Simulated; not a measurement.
# Charge state +1 of N_F in LiF (Fm-3m), part 2 of 2

Aim: the structure, spin and electronic states of N_F in LiF (Fm-3m) with charge +1. The model is a cell of 54 host atoms with 1 F taken out and 1 N put in.

Plane-wave PAW DFT, PBEsol; relaxation and single points of a defect supercell at fixed charge in a uniform background.

So far: The structure; Relaxing the atoms, PBEsol.

## 2. Relaxing the atoms, PBEsol (continued)

Level of this step: plane-wave PAW DFT, PBEsol; relaxation of all atoms of a defect supercell at fixed charge in a uniform background; PAW set soft_1.

Relaxation path:

```
step  energy less that of the first step (eV)  largest force component (eV/Å)
   1                                   0.0000                          1.6048
   2                                  -0.6664                          1.0497
   3                                  -1.0951                          0.0750
   4                                  -1.0881                          0.1463
   5                                  -1.0997                          0.0091
```

Relaxation step 4 was tried and not accepted.

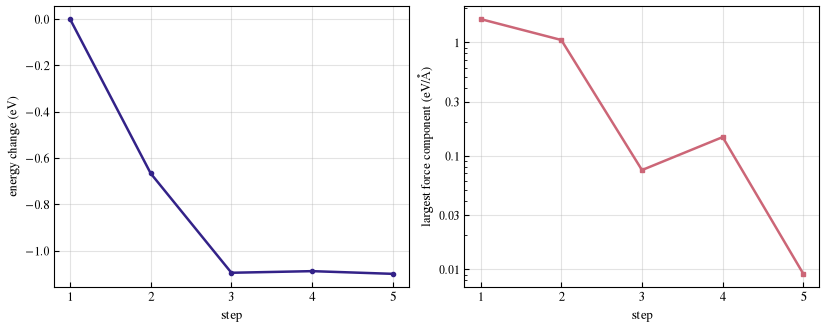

Energy and largest force along the relaxation.

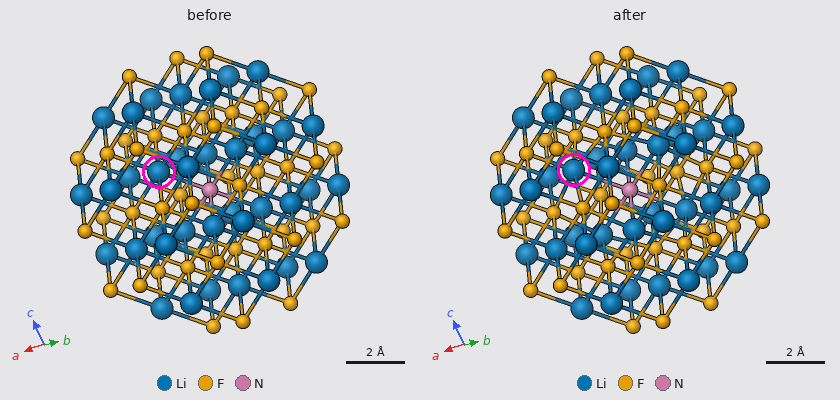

Before and after: the atoms that start within 5 Å of the centre. Li47, which moves most, is ringed if it is among them.

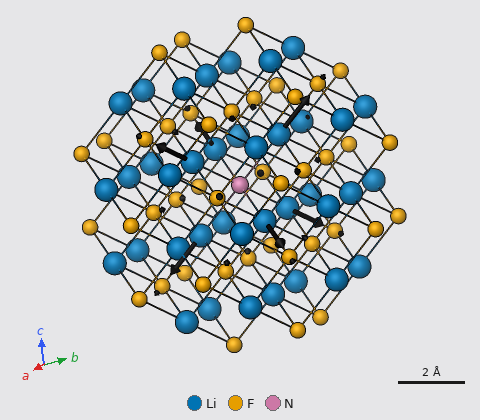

Displacements in the relaxation from the typed sites near the centre, exaggerated, the mean shift taken out; the longest in the cell stands for 0.19 Å.

The atoms that moved most (Å, from the sites as typed, ahead of the random displacement, the mean shift of all atoms taken out):

```
atom      dx      dy      dz  length
Li47   0.001   0.194   0.005   0.195
Li45  -0.194  -0.002  -0.003   0.194
Li35   0.194   0.001   0.003   0.194
Li33  -0.002  -0.194  -0.005   0.194
Li51   0.002   0.002   0.189   0.189
Li29  -0.001  -0.003  -0.189   0.189
 F26   0.023   0.023   0.000   0.032
 F24   0.001  -0.022   0.024   0.032
```

The largest force component ends at 0.0091 eV/Å, within the tolerance of 0.02 eV/Å. The energy fell by 1.10 eV, counted from the randomly displaced start.

Neighbours of N28 at the end:

```
atom  distance (Å)
Li51         2.192
Li29         2.193
Li47         2.195
Li35         2.198
Li45         2.198
Li33         2.200
 F46         2.800
 F24         2.800
 F30         2.801
 F34         2.801
 F40         2.801
 F44         2.802
 F32         2.803
 F26         2.803
 F12         2.803
 F22         2.803
```

## 3. Single point on the relaxed structure

Defect states can disperse in a cell of this size, so the energy is taken again at a 2×2×2 shifted mesh, on the relaxed structure. This run also reports how far each state near the gap is spread, and the spin density at the nuclei.

The sampling is now a 2×2×2 shifted mesh.

Input file qp1_M1.point/input.yaml:

```yaml
crystal:
  checkpoint: "../qp1_M1.relax.run"
  host: checkpoint
total_charge: 1
basis:
  ecutwfc: 420
  xc_grid: 2
hamiltonian:
  xc: pbesol
  pseudopotentials: { kind: paw, paw: { folder: soft_1 }, xc_functional: pbe }
kpoints:
  mp_grid: { grid: [2, 2, 2], shift: [0.5, 0.5, 0.5] }
magnetization:
  spin_polarized: true
  initial_magnetization: 1
  spin_locking: { lock_magnetization: hard }
scf:
  occupations: { method: fermi_dirac, width: 0.01 }
  max_iter: 60
output:
  forces: true
  eigenvalues: true
  charged_corrections:
    epsilon: 2.09
    static_epsilon: 9.46
    defect_position: [0.5, 0.5, 0.5]
  eigenstates: { localisation: true }
  populations: true
  efg: {}
checkpoint:
  read: "../qp1_M1.relax.run"
  write: "../qp1_M1.point.run"
  compress: false
  write_wavefunctions: false
  write_every: 100000
```

Launch:

```
> dft run input.yaml --threads 4 --pin off --max-ram 7536MiB --backend cpu --events-out ev --progress --plain --runs-dir out
```

Numbers of over 12 decimals in the logs are rounded to 6 here.

The log of the run:

```text
[...]
crystal.checkpoint: the structure is that of <dir>, a `relax` run, at its step 5: its result, under pbesol at a charge of 1 e; 54 atoms read, 0 with a starting moment; crystal.structure_sha256 for this input is
[...]
Crystal: 54 atoms, lattice volume = 434.138 Å³
Basis set: ecut = 420 eV, 8441 PW (Γ), exchange–correlation on 120×120×120 points (8 copies of the dense FFT grid, shifted against one another)
Bands: 188, of which v1, the nominal top of the filled ones, is band 134 counted from 1 (133 counted from 0)
Symmetry: 1 space group operations
[...]
k-points: 4 of 8 (time reversal used)
[...]
Stability of the state it starts from, as read at its close in the collinear treatment: not read negative (Ritz values of 1 − χ₀K, real part plus size of imaginary part, from -0.48 to 0.019, by its mixing steps under no symmetry); [...]
Starting moments: Σ|m| = 1 μB on 54 of 54 sites; this step starts from the density that it was given
[...]
iter 1 solved again at ethr=3.24e-6 eV; its pass at ethr=3.10e-3 eV (dr2=8.65e-3 eV) is discarded
[...]
SCF iter  18: F=-26751.785810 eV  HF=-26751.785810 eV  |F-HF|=1.30e-9  |Δ(HF+E_count)|=   1.82e-7  Δρ=1.42e-6 (↑1.31e-6 ↓1.42e-6)  dr2=6.56e-9  dr2_m=4.62e-9  M=1.000 μB ∫|m|=1.906 μB  ethr=1.03e-11  ⟨swp⟩=6.2  Hψ=5051  notcnv=0
SCF 1 converged in 18 iterations: F = -26751.785810 eV  dr2 = 6.56e-9
[...]
SCF converged after 18 iterations
[...]
Magnetization: 1.0000 μB (134.0000 up, 133.0000 down)
Absolute magnetization: 1.9215 μB (∫|ρ↑−ρ↓|, with the PAW one-centre terms)
[...]
Per-site moments (μB) at R_I (Å): [(1.1853475947762748e-5, 0.815057), (4.2617252494910805e-5, 0.824691), (0.000277949, 0.823991), [... 51 left out ...]
Free energy (F): -26751.785810 eV
[...]
Internal energy: -26751.785810 eV  (E = F + TS)
E sigma→0 (E₀):  -26751.785810 eV
Fermi energy:    1.970444 (↑ 1.818809, ↓ 2.285810) eV
[...]
--- Forces (eV/Å), atoms counted from 1 ---
  atom   1  Li     0.00081902     0.00131461     0.00052288
  atom   2  F     -0.00051432    -0.00082275    -0.00097636
  [... 19 atoms left out ...]
  atom  22  F      0.00833771    -0.00309301     0.01161321
  [... 1 atom left out ...]
  atom  24  F     -0.00404622    -0.02033607     0.01790526
  [... 3 atoms left out ...]
  atom  28  N     -0.00005224    -0.00455784    -0.00101514
  atom  29  Li     0.01326565     0.01779661    -0.01938936
  [... 3 atoms left out ...]
  atom  33  Li     0.01280883    -0.01528323     0.02124493
  [... 1 atom left out ...]
  atom  35  Li     0.01728803    -0.00960292    -0.01602822
  [... 4 atoms left out ...]
  atom  40  F      0.01474797    -0.01482625     0.00093288
  [... 4 atoms left out ...]
  atom  45  Li    -0.01698373     0.01160820     0.01620395
  [... 1 atom left out ...]
  atom  47  Li    -0.01081029     0.01951914    -0.02045092
  [... 3 atoms left out ...]
  atom  51  Li    -0.01452266    -0.01558140     0.01936310
  [... 3 atoms left out ...]
  max |Σ_I F_I| component: 5.14e-8 eV/Å
--- PAW observables at the nuclei: V_zz in 10²¹ V/m², potentials from the cell's mean, atoms counted from 1 ---
  [... 42 lines on atoms farther from the defect left out ...]
  atom  22  F  V_zz =    +1.587875   η = 0.6063   by run symmetry: allowed
            electrostatic potential = -734.620062 V   contact ρ = 3115.240363 e/Å³   contact ρ_s (e/Å³): all electrons -0.005264, valence -0.014700
  [... 2 lines on atoms farther from the defect left out ...]
  atom  24  F  V_zz =    +1.663885   η = 0.5858   by run symmetry: allowed
[...]
atom  28  N  V_zz =    -0.221976   η = 0.2183   by run symmetry: allowed
[...]
atom  29  Li V_zz =    +0.062385   η = 0.0076   by run symmetry: allowed
[...]
atom  33  Li V_zz =    +0.075262   η = 0.0128   by run symmetry: allowed
[...]
atom  35  Li V_zz =    +0.075276   η = 0.0013   by run symmetry: allowed
[...]
atom  40  F  V_zz =    +1.350202   η = 0.7358   by run symmetry: allowed
[...]
atom  45  Li V_zz =    +0.075060   η = 0.0246   by run symmetry: allowed
[...]
atom  47  Li V_zz =    +0.075192   η = 0.0107   by run symmetry: allowed
[...]
atom  51  Li V_zz =    +0.062251   η = 0.0012   by run symmetry: allowed
[...]
--- Charged-cell corrections in eV (Makov–Payne, q = +1.000 e, ε = 2.090 of the electrons, 9.460 with the ions) ---
[...]
E_corr1          = +1.314032  (monopole, q²α_M/2εL)
  F Makov-Payne    = n/a  (the rows are of the electrons' constant alone; dft place-levels tells what screens the charge)
[...]
--- Band table (eV; the first three rows and the last of 8) ---
[...]
[... further k-points left out ...]
--- Löwdin populations: 54 sites ---
  site symbol       q [e]    m [muB]
     0     Li      2.2163     0.0001
     1      F      7.7149     0.0001
  [... 19 atoms left out ...]
    21      F      7.6933    -0.0053
  [... 1 atom left out ...]
    23      F      7.6919    -0.0060
  [... 3 atoms left out ...]
    27      N      5.1771     0.9209
    28     Li      2.2272    -0.0047
  [... 3 atoms left out ...]
    32     Li      2.2257     0.0018
  [... 1 atom left out ...]
    34     Li      2.2257     0.0018
  [... 4 atoms left out ...]
    39      F      7.6962     0.0320
  [... 4 atoms left out ...]
    44     Li      2.2257     0.0018
  [... 1 atom left out ...]
    46     Li      2.2258     0.0018
  [... 3 atoms left out ...]
    50     Li      2.2272    -0.0047
  [... 3 atoms left out ...]
  spilling = 0.005752 (of n_electrons = 267.000000)
```

Run time: 2.5 min. Hardware: 4 threads of Arm Neoverse V1, shared host; peak memory 1.9 GiB.

Under PBEsol at a 2×2×2 shifted mesh the largest force component on this structure is 0.02 eV/Å.

From eigenstates.tsv, first k-point; energies on the run's zero. The participation number counts the atoms that a state is spread over, of 54; bands count from 0.

```
spin  band  energy (eV)  occupation  participation  largest share on  share
down   127        0.890        1.00           16.1               F52   0.12
down   128        0.896        1.00           21.4               F20   0.08
down   129        0.898        1.00           18.8               F54   0.09
down   130        0.980        1.00           22.9                F4   0.08
down   131        0.985        1.00           24.1               F20   0.07
down   132        1.507        1.00            2.9               N28   0.58
down   133        3.126        0.00            1.8               N28   0.75
down   134        3.166        0.00            1.8               N28   0.75
down   135       10.474        0.00           53.3              Li11   0.02
down   136       11.444        0.00           51.2                F2   0.03
down   137       11.760        0.00           51.5              Li11   0.03
  up   128        0.885        1.00           19.6               F54   0.09
  up   129        0.886        1.00           17.4                F2   0.10
  up   130        0.962        1.00           19.8                F8   0.08
  up   131        0.970        1.00           21.7                F4   0.09
  up   132        1.116        1.00            5.6               N28   0.39
  up   133        1.203        1.00            5.5               N28   0.38
  up   134        2.513        0.00            1.9               N28   0.72
  up   135       10.457        0.00           53.5              Li31   0.02
  up   136       11.430        0.00           51.4                F2   0.03
  up   137       11.753        0.00           51.5              Li31   0.03
  up   138       11.834        0.00           42.7               F52   0.04
```

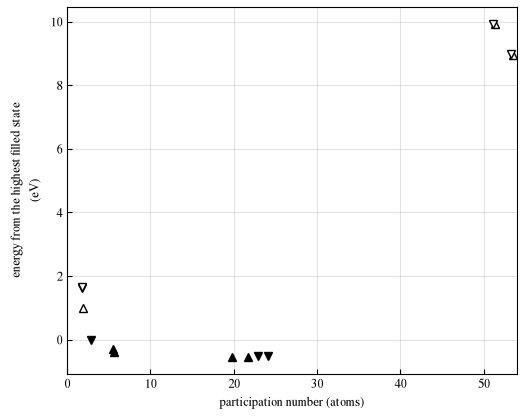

States next to the filling edge at the first k-point: energy against spread. Filled marks are occupied, open marks empty; triangles up and down are the spins.

Under PBEsol at the first k-point of a 2×2×2 shifted mesh, the highest filled state is spin down, spread over 3 of 54 atoms, and the lowest empty one, 1.01 eV above it, is spin up, spread over 2 of 54 atoms.

Löwdin populations of the atoms near the centre, and their excess over far atoms of the same element, which can also hold differences between inequivalent host sites (the log counts sites from 0):

```
atom  distance from the centre (Å)  electrons  excess
 N28                          0.00      5.177       -
Li29                          2.19      2.227   0.010
Li51                          2.19      2.227   0.010
Li47                          2.19      2.226   0.009
Li45                          2.20      2.226   0.009
Li35                          2.20      2.226   0.009
Li33                          2.20      2.226   0.009
 F24                          2.80      7.692  -0.025
```

The largest moments in the atoms' spheres: N28 0.74, F40 0.03, F30 0.03, F16 0.03, F26 0.03, F24 -0.01 μB.

Isotropic hyperfine couplings from the contact spin densities (Fermi contact term with core polarisation, no dipolar part), the largest:

```
atom  isotope  distance from the centre (Å)  contact spin density (e/Å³)  A (MHz)
 F30      19F                          2.80                       0.0760     47.4
 F40      19F                          2.80                       0.0759     47.3
 F26      19F                          2.80                       0.0755     47.1
 F16      19F                          2.81                       0.0748     46.6
Li51      7Li                          2.19                      -0.0282     -7.3
Li29      7Li                          2.19                      -0.0282     -7.3
Li47      7Li                          2.19                       0.0244      6.3
Li35      7Li                          2.20                       0.0242      6.2
Li45      7Li                          2.20                       0.0242      6.2
Li33      7Li                          2.20                       0.0240      6.2
```

From the caveats of place-levels on the PBEsol run of this state at a 2×2×2 shifted mesh, each cut to its opening words:

- charge +1 (1 μB): its alignment with the host at atomic sites is doubtful: the cell is too small to show whether the defect's potential has decayed: take a larger one

## 4. Summary of results

- charge: +1
- total moment: 1.00 μB, locked in the input
- energy over the lowest state of this charge, uncorrected: 1.02 eV
- energy gained in the first finished relaxation of this state as set up: 1.10 eV, from the randomly displaced start
- largest displacement from the ideal sites: 0.19 Å
- neighbours of N28: Li 2.19, Li 2.19, Li 2.20, Li 2.20, Li 2.20, Li 2.20 Å
- correction by place-levels, image charge and alignment (PBEsol): 0.32 eV
- move of N28 off its site: 0.00 Å
- highest filled state at the first k-point: spin down, spread over 3 of 54 atoms
- lowest empty state at the first k-point: 1.01 eV above it, spin up, spread over 2 of 54 atoms
- largest moment in an atom's sphere: 0.74 μB on N28
- largest contact hyperfine coupling: 47 MHz (19F, F30)

**Reading.** At charge +1 the cell relaxes by 1.10 eV from its start (a figure that depends in part on that start) in its first finished relaxation; after the last one (PBEsol) atoms stand up to 0.19 Å from the ideal sites; at the first k-point the highest filled state is spread over 3 of 54 atoms and the lowest empty one lies 1.01 eV above it. place-levels (PBEsol) holds charge +1 at 3 μB (lowest) and 1 μB (1.00 eV over the lowest), and puts (+1/0) at 2.54 eV above the valence top, with a gap of 9.06 eV. Another run of this charge, with another spin or start, lies 1.02 eV lower under PBEsol at a 2×2×2 shifted mesh, so this is not the ground state. The energy fell by 1.100 eV from the randomly displaced start; against the sites as typed, Li47 ends farthest off, by 0.19 Å, once the mean shift is taken out. What this leaves open: the images are only 8.5 Å apart; PBEsol makes the gap too small and tends to spread out bound carriers.

[Logs are printed without paths, hosts, clocks, repeated set-up lines and the standing remarks that a program may print on its own settings, such as how far it seeks lower states.]

[Hosts, paths, dates, database ids (printed as entryN), source tags and the programs' standing remarks are cut or masked in the printed files.]

[A defect's name tells the site on which it was built; relaxed atoms can leave that site.]

[For some hosts the program warned that the k-mesh of the response run may be too coarse for force constants and the static dielectric constant; such warnings are not shown here.]
